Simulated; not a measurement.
**GaAs: geometry relaxation (part 1 of 3)**

System: GaAs (P1, 32 atoms in the cell).
Method: DFT PBEsol, scalar-relativistic, plane waves, PAW, no spin polarisation.

The structure derives from a Materials Project entry. It belongs to a series of runs on one base structure; here: the perfect supercell shaken and relaxed.

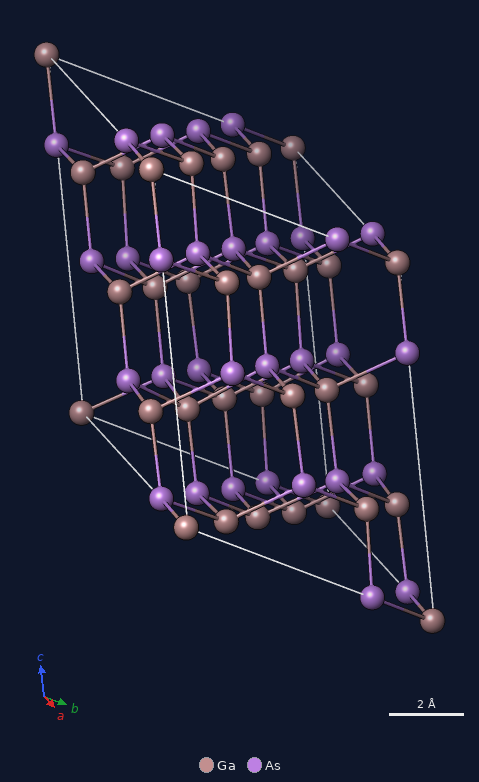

Figure 1. The input geometry (ball-and-stick view of the cell of the calculation, seen slightly off an axis). An atom can appear more than once, as a periodic image. Near neighbours in the periodic cell (some may lie outside the picture): Ga has 4 As at 2.31 to 2.55 Å; As has 4 Ga at 2.31 to 2.55 Å.

**Input file**
```yaml
crystal:
  lattice:
    - [5.6578590329, 5.6578590329, -5.6578590329]
    - [-5.6578590329, -5.6578590329, -5.6578590329]
    - [-5.6578590329, 5.6578590329, 5.6578590329]
  atoms:
    - { symbol: Ga, position: [0.2481705431, 0.5025254106, 0.251903017] }
    - { symbol: Ga, position: [0.4980832752, 0.2445108296, 0.2356176662] }
    - { symbol: Ga, position: [0.7414872154, -0.0074880132, 0.2416394203] }
    - { symbol: Ga, position: [0.7494065275, 0.5013348304, 0.7512360866] }
    - { symbol: Ga, position: [-0.0023420018, 0.4958673725, 0.4979584627] }
    - { symbol: Ga, position: [0.2540980995, 0.253124865, 0.4994646065] }
    - { symbol: Ga, position: [0.4996077381, 0.0063546747, 0.5014254043] }
    - { symbol: Ga, position: [0.7424099862, 0.7435194696, 0.4967344044] }
    - { symbol: Ga, position: [1.0108409397, 0.7563606021, 0.2539752712] }
    - { symbol: Ga, position: [0.4960946796, 0.4971517103, -0.0014252553] }
    - { symbol: Ga, position: [0.759028559, 0.2586524919, 0.0087221648] }
    - { symbol: Ga, position: [0.0087244266, 0.261518219, 0.7565426777] }
    - { symbol: Ga, position: [0.244862746, 1.0002941547, 0.7513134874] }
    - { symbol: Ga, position: [0.5026804035, 0.7555078656, 0.7572788918] }
    - { symbol: Ga, position: [-0.0061025058, -0.0052437659, -0.0017631018] }
    - { symbol: Ga, position: [0.2446786127, 0.7515603122, -0.0015649209] }
    - { symbol: As, position: [0.2521627406, 0.5011578981, -0.0002778738] }
    - { symbol: As, position: [0.499524272, 0.2495214622, 0.0019765563] }
    - { symbol: As, position: [0.7541640305, -0.0039365535, 0.0025352054] }
    - { symbol: As, position: [0.7495202785, 0.4986168965, 0.5019531743] }
    - { symbol: As, position: [0.0015773157, 0.5048173454, 0.2520679769] }
    - { symbol: As, position: [0.2544982411, 0.2525902795, 0.2510432036] }
    - { symbol: As, position: [0.5069754705, 0.0027865948, 0.2547907406] }
    - { symbol: As, position: [0.7468604904, 0.748928852, 0.2452783774] }
    - { symbol: As, position: [0.0021764575, 0.7472970123, 0.0015084761] }
    - { symbol: As, position: [0.4978131451, 0.5048929429, 0.7505998921] }
    - { symbol: As, position: [0.7466544422, 0.2535164768, 0.7521226142] }
    - { symbol: As, position: [0.0009327198, 0.2503450031, 0.497688438] }
    - { symbol: As, position: [0.2487466251, -0.0004421324, 0.5042279663] }
    - { symbol: As, position: [0.4962538827, 0.7470487401, 0.5003151802] }
    - { symbol: As, position: [0.001310732, -0.0040555202, 0.7486031379] }
    - { symbol: As, position: [0.2534880892, 0.7460419169, 0.7501073578] }
basis:
  ecutwfc: 420
  xc_grid: 2
kpoints:
  mp_grid: { grid: [2, 2, 2], shift: [0.5, 0.5, 0.5] }
hamiltonian:
  xc: pbesol
scf:
  occupations: { method: gaussian, width: 0.02 }
output:
  forces: true
  stress: false
  eigenvalues: true
relax:
  adjacent_minimum: "off"
  f_tol: 0.03
  max_steps: 25
```

Hardware: 8 threads of Arm Neoverse V2, 24 GiB of memory available, shared host.

Command:
```bash
dft run input.yaml --threads 8 --pin off --max-ram 16384MiB --backend cpu --events-out ev --progress --plain --runs-dir out
```

**What the program printed**
```
Engine: dft, aarch64-unknown-linux-gnu
Pseudopotentials: kind: paw
Pseudopotential: Ga, paw, valence charge 13, recommended cutoff 420 eV (normal), Ga.paw
Pseudopotential: As, paw, valence charge 15, recommended cutoff 420 eV (normal), As.paw
Functional definition: PBEsol
  exchange = pbesol_x
  correlation = pbesol_c
Crystal: 32 atoms, lattice volume = 724.463 Å³
Basis set: ecut = 420 eV, 14171 PW (Γ), exchange–correlation on 144×144×144 points (8 copies of the dense FFT grid, shifted against one another)
Bands: 269, of which v1, the nominal top of the filled ones, is band 224 counted from 1 (223 counted from 0)
Symmetry: 1 space group operations
Space group: P1 (ITA 1), of the structure as read, at distance tolerance 9.0e-5 Å
k-points: 4 of 8 (time reversal used)
Non-local potential: Ga, projectors of the file, l = 0: 2, l = 1: 2, l = 2: 3, l = 3: 1
Non-local potential: As, projectors of the file, l = 0: 2, l = 1: 2, l = 2: 3, l = 3: 1
PAW form: soft (Blöchl's): semilocal exchange-correlation on the pseudo side does not see the compensation charge
PAW frozen core: Ga, regenerated for the run's functional, and the local potential with it (the file was generated under x = pbe(κ = 0.804, μ = 0.2195149727645171), c = pbe(β = 0.06672455060314922))
PAW frozen core: As, regenerated for the run's functional, and the local potential with it (the file was generated under x = pbe(κ = 0.804, μ = 0.2195149727645171), c = pbe(β = 0.06672455060314922))
PAW one-centre angular grid: Ga, 590 points (default); XC on 64 Gauss nodes
PAW one-centre angular grid: As, 590 points (default); XC on 64 Gauss nodes
Initial density: superposition of atomic densities (neutral atoms: chi_scale 0, normalization atom), corrected by the library's trained network
Initial wavefunctions: pseudopotential atomic-orbital guess
Functional: x = pbesol(κ = 0.804, μ = 0.12345679012345678), c = pbesol(β = 0.046)
SCF iter   1: F=—  HF=-136909.217995 eV  |F-HF|=—  |Δ(HF+E_count)|=         —  Δρ=3.29e-3  dr2=1.21e-1  ethr=1.77e-3  ⟨swp⟩=6.2  Hψ=3701  notcnv=0
preconditioner: auto → Resta (q_TF=auto, 2.518 Å⁻¹)  ε∞=3.7  [insulator: Δε(μ)=1.842 eV  Ē_g=14.368 eV  σ=0.020 eV  W_gap=1.00  n_scr=200 (ndim 8)  ℏωp=23.4 eV  f_vac=0.089  D(μ)=0.00/eV (n_scr^D=0)  ε∞_Penn≈3.7]
SCF iter   2: F=—  HF=-136909.167029 eV  |F-HF|=—  |Δ(HF+E_count)|=   5.10e-2  Δρ=1.63e-3  dr2=2.98e-2  ethr=2.70e-5  ⟨swp⟩=2.2  Hψ=1672  notcnv=0  defer=149
SCF iter   3: F=—  HF=-136909.163348 eV  |F-HF|=—  |Δ(HF+E_count)|=   3.68e-3  Δρ=5.29e-4  dr2=3.64e-3  ethr=6.65e-6  ⟨swp⟩=2.0  Hψ=1203  notcnv=0  defer=149
SCF iter   4: F=—  HF=-136909.163762 eV  |F-HF|=—  |Δ(HF+E_count)|=   4.13e-4  Δρ=2.00e-4  dr2=5.12e-4  ethr=8.12e-7  ⟨swp⟩=2.0  Hψ=1683  notcnv=0  defer=149
SCF iter   5: F=—  HF=-136909.163870 eV  |F-HF|=—  |Δ(HF+E_count)|=   1.08e-4  Δρ=1.24e-4  dr2=8.42e-5  ethr=1.14e-7  ⟨swp⟩=2.0  Hψ=1503  notcnv=0  defer=149
SCF iter   6: F=-136909.163938 eV  HF=-136909.163931 eV  |F-HF|=6.44e-6  |Δ(HF+E_count)|=   6.13e-5  Δρ=2.72e-5  dr2=3.93e-6  ethr=5.02e-9  ⟨swp⟩=8.2  Hψ=5033  notcnv=0
SCF 1 converged in 6 iterations: F = -136909.163938 eV  dr2 = 3.93e-6
  greatest PAW one-centre occupation: 0.999 electrons in one spin orbital (limit 2), on the As atom at site 18 (counted from 0), in its partial waves of l = 2
relax step   1: F+E_penalty+E_count = -136909.16393788 eV  Δ(F+E_penalty+E_count) = +0.000e0 eV  max|allowed force component| = 1.011e0 eV/Å  Δτ_max = 0.0000 Å  (6 SCF iters, dr2 threshold 2.25e-5 eV, accepted)
Initial density: handed on by an earlier stage of this run
Initial wavefunctions: those handed on with the density
iter 1 solved again at ethr=1.93e-5 eV; its pass at ethr=3.10e-3 eV (dr2=8.63e-2 eV) is discarded
SCF iter   1: F=—  HF=-136909.694872 eV  |F-HF|=—  |Δ(HF+E_count)|=         —  Δρ=5.26e-3  dr2=8.72e-2  ethr=1.93e-5  ⟨swp⟩=2.0  Hψ=3139  notcnv=0  defer=149
preconditioner: auto → Resta (q_TF=auto, 2.518 Å⁻¹)  ε∞=3.6  [insulator: Δε(μ)=2.007 eV  Ē_g=14.400 eV  σ=0.020 eV  W_gap=1.00  n_scr=200 (ndim 8)  ℏωp=23.4 eV  f_vac=0.072  D(μ)=0.00/eV (n_scr^D=0)  ε∞_Penn≈3.6]
SCF iter   2: F=—  HF=-136909.678823 eV  |F-HF|=—  |Δ(HF+E_count)|=   1.60e-2  Δρ=2.66e-3  dr2=2.12e-2  ethr=1.93e-5  ⟨swp⟩=2.0  Hψ=1070  notcnv=0  defer=149
SCF iter   3: F=—  HF=-136909.676558 eV  |F-HF|=—  |Δ(HF+E_count)|=   2.27e-3  Δρ=3.42e-4  dr2=8.22e-4  ethr=4.74e-6  ⟨swp⟩=2.0  Hψ=1534  notcnv=0  defer=149
SCF iter   4: F=—  HF=-136909.676520 eV  |F-HF|=—  |Δ(HF+E_count)|=   3.73e-5  Δρ=1.59e-4  dr2=1.72e-4  ethr=1.84e-7  ⟨swp⟩=2.0  Hψ=1823  notcnv=0  defer=149
SCF iter   5: F=-136909.676433 eV  HF=-136909.676445 eV  |F-HF|=1.15e-5  |Δ(HF+E_count)|=   7.53e-5  Δρ=4.68e-5  dr2=2.88e-5  ethr=1.43e-8  ⟨swp⟩=7.8  Hψ=4994  notcnv=0
SCF 2 converged in 5 iterations: F = -136909.676433 eV  dr2 = 2.88e-5
relax step   2: F+E_penalty+E_count = -136909.67643340 eV  Δ(F+E_penalty+E_count) = -5.125e-1 eV  max|allowed force component| = 2.953e-1 eV/Å  Δτ_max = 0.0844 Å  (5 SCF iters, dr2 threshold 6.39e-5 eV, accepted)
SCF iter   1: F=—  HF=-136909.722908 eV  |F-HF|=—  |Δ(HF+E_count)|=         —  Δρ=2.87e-3  dr2=2.21e-2  ethr=4.35e-5  ⟨swp⟩=5.8  Hψ=2195  notcnv=0  defer=149
preconditioner: auto → Resta (q_TF=auto, 2.518 Å⁻¹)  ε∞=3.6  [insulator: Δε(μ)=2.035 eV  Ē_g=14.403 eV  σ=0.020 eV  W_gap=1.00  n_scr=200 (ndim 8)  ℏωp=23.4 eV  f_vac=0.072  D(μ)=0.00/eV (n_scr^D=0)  ε∞_Penn≈3.6]
SCF iter   2: F=—  HF=-136909.718477 eV  |F-HF|=—  |Δ(HF+E_count)|=   4.43e-3  Δρ=1.40e-3  dr2=4.42e-3  ethr=4.93e-6  ⟨swp⟩=2.5  Hψ=1559  notcnv=0  defer=149
SCF iter   3: F=—  HF=-136909.718111 eV  |F-HF|=—  |Δ(HF+E_count)|=   3.66e-4  Δρ=1.79e-4  dr2=1.54e-4  ethr=9.86e-7  ⟨swp⟩=2.0  Hψ=1530  notcnv=0  defer=149
SCF iter   4: F=—  HF=-136909.718150 eV  |F-HF|=—  |Δ(HF+E_count)|=   3.82e-5  Δρ=7.80e-5  dr2=3.47e-5  ethr=3.44e-8  ⟨swp⟩=2.0  Hψ=1823  notcnv=0  defer=149
SCF iter   5: F=-136909.718127 eV  HF=-136909.718128 eV  |F-HF|=1.39e-6  |Δ(HF+E_count)|=   2.16e-5  Δρ=2.12e-5  dr2=2.71e-6  ethr=1.22e-9  ⟨swp⟩=9.0  Hψ=5417  notcnv=0
SCF 3 converged in 5 iterations: F = -136909.718127 eV  dr2 = 2.71e-6
  greatest PAW one-centre occupation: 0.999 electrons in one spin orbital (limit 2), on the As atom at site 25 (counted from 0), in its partial waves of l = 2
relax step   3: F+E_penalty+E_count = -136909.71812651 eV  Δ(F+E_penalty+E_count) = -4.169e-2 eV  max|allowed force component| = 5.115e-3 eV/Å  Δτ_max = 0.0464 Å  (5 SCF iters, dr2 threshold 5.45e-6 eV, accepted)
iter 1 solved again at ethr=6.04e-10 eV; its pass at ethr=3.10e-3 eV (dr2=2.71e-6 eV) is discarded
SCF iter   1: F=—  HF=-136909.718123 eV  |F-HF|=—  |Δ(HF+E_count)|=         —  Δρ=2.12e-5  dr2=2.71e-6  ethr=6.04e-10  ⟨swp⟩=1.0  Hψ=2512  notcnv=0
preconditioner: auto → Resta (q_TF=auto, 2.518 Å⁻¹)  ε∞=3.6  [insulator: Δε(μ)=2.035 eV  Ē_g=14.392 eV  σ=0.020 eV  W_gap=1.00  n_scr=200 (ndim 8)  ℏωp=23.4 eV  f_vac=0.072  D(μ)=0.00/eV (n_scr^D=0)  ε∞_Penn≈3.6]
SCF iter   2: F=—  HF=-136909.718128 eV  |F-HF|=—  |Δ(HF+E_count)|=   4.98e-6  Δρ=1.15e-5  dr2=9.30e-7  ethr=6.04e-10  ⟨swp⟩=2.0  Hψ=1503  notcnv=0
SCF iter   3: F=—  HF=-136909.718128 eV  |F-HF|=—  |Δ(HF+E_count)|=   1.84e-7  Δρ=6.58e-6  dr2=3.50e-7  ethr=2.08e-10  ⟨swp⟩=2.0  Hψ=1244  notcnv=0
SCF iter   4: F=-136909.718128 eV  HF=-136909.718128 eV  |F-HF|=4.34e-9  |Δ(HF+E_count)|=   2.07e-7  Δρ=1.11e-6  dr2=1.24e-8  ethr=2.23e-11  ⟨swp⟩=3.8  Hψ=3878  notcnv=0
SCF 4 converged in 4 iterations: F = -136909.718128 eV  dr2 = 1.24e-8
  greatest PAW one-centre occupation: 0.999 electrons in one spin orbital (limit 2), on the As atom at site 28 (counted from 0), in its partial waves of l = 2
relax step   4: F+E_penalty+E_count = -136909.71812796 eV  Δ(F+E_penalty+E_count) = -1.448e-6 eV  max|allowed force component| = 5.275e-3 eV/Å  Δτ_max = 0.0000 Å  (4 SCF iters, accepted)
```

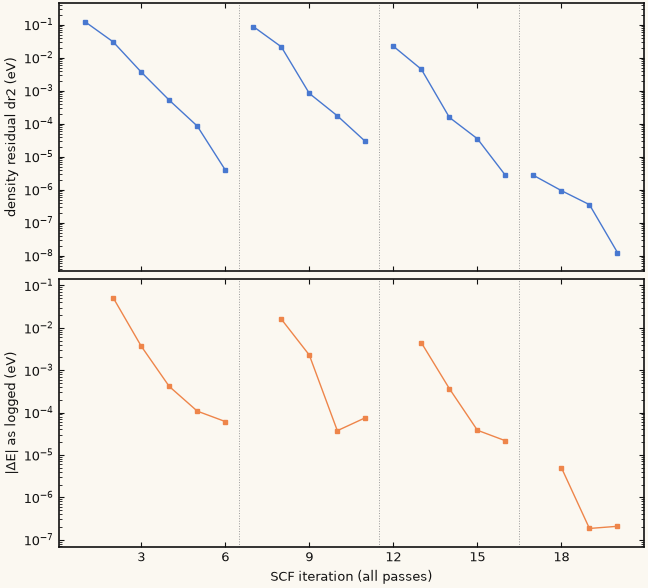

Figure 2. Convergence of the self-consistent field: density residual dr2 and size of the energy change against the SCF iteration. The dotted lines part the SCF passes of the relaxation: geometry steps, rejected trials and re-solves on a re-selected basis. The passes take 6, 5, 5 and 4 iterations.

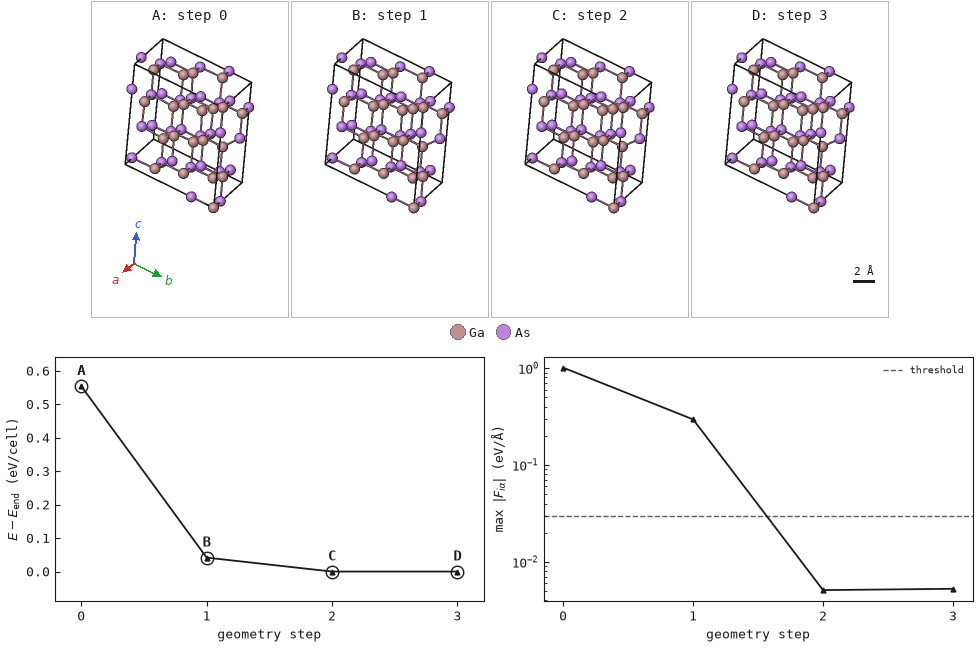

Figure 3. Frames of the relaxation (ball-and-stick view of the cell of the calculation, seen slightly off an axis) above the curves, on which the letters mark them (the first geometry is step 0 here and step 1 in the log).

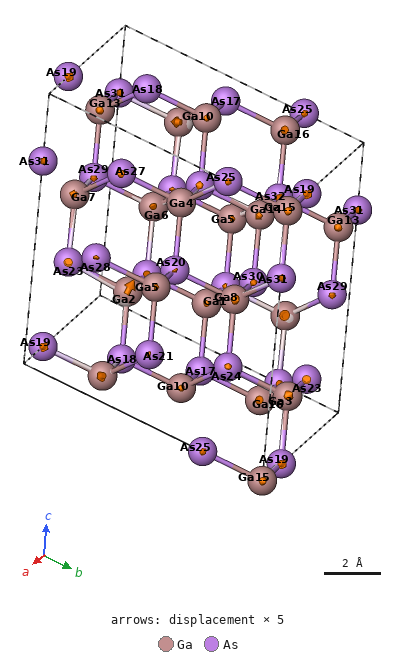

Figure 4. Start (faint) and end (solid) with the displacements as orange arrows, magnified 5 times (ball-and-stick view of the cell of the calculation, seen slightly off an axis). Over 3 geometry steps the energy falls by 0.554 eV per cell of the calculation. The largest force component goes from 1 to 0.0053 eV/Å. The largest move is that of Ga2, 0.13 Å. By element the largest moves are Ga 0.13 Å, As 0.07 Å. The cell stays as it was. Among the contacts that change: Ga2–As18 2.311 → 2.450 Å, Ga12–As31 2.553 → 2.450 Å, Ga11–As19 2.538 → 2.450 Å, Ga13–As31 2.364 → 2.450 Å. Among the angles that change: Ga2–As23–Ga16 104.8° → 109.5°, As20–Ga2–As22 105.0° → 109.5°, As19–Ga3–As23 113.6° → 109.5°. The space group (tolerance 0.01 Å) goes from P1 (No. 1) to F-43m (No. 216). (Atoms are counted from 1 in the order of the input.)

```
SCF converged after 4 iterations
Free energy (F): -136909.718128 eV
Harris-Foulkes:  -136909.718128 eV  (|F-HF|=4.34e-9)
Internal energy: -136909.718128 eV  (E = F + TS)
E sigma→0 (E₀):  -136909.718128 eV
Fermi energy:    8.378780 eV
--- Per-component energies (eV) ---
  E_band       = -5070.057155
  E_kinetic    = 3510.117158
  E_local      = -62754.336224  (includes V_loc(G=0)·N_el)
  E_nonlocal   = -3876.645060
  E_hartree    = 31569.407716
  E_xc         = -2355.745287
  E_vxc        = -2198.728454  (∫ρ·V_xc dr)
  E_paw        = -59883.869364  (= ΣΔE_a)
  E_vpaw       = -2889.278120  (= ΣTr[D̂ρ^β])
  E_aug_tail   = -0.002199  (compensation charges beyond the density's cutoff)
  E_ewald      = -43147.915371
  E_core_change = 29.270504  (= ΣΔE_core)
  E_smearing   = -0.000000  (= −TS)
  E_closure    = 0.000000  (closes the sum)
  Σ components = -136909.718128   (vs F -136909.718128, Δ=0.00e0)
```

The PBEsol relaxation behind this (32 atoms in its input) took 63 s (wall time) on 8 threads of Arm Neoverse V2. The machine was shared, and the program was a development build.
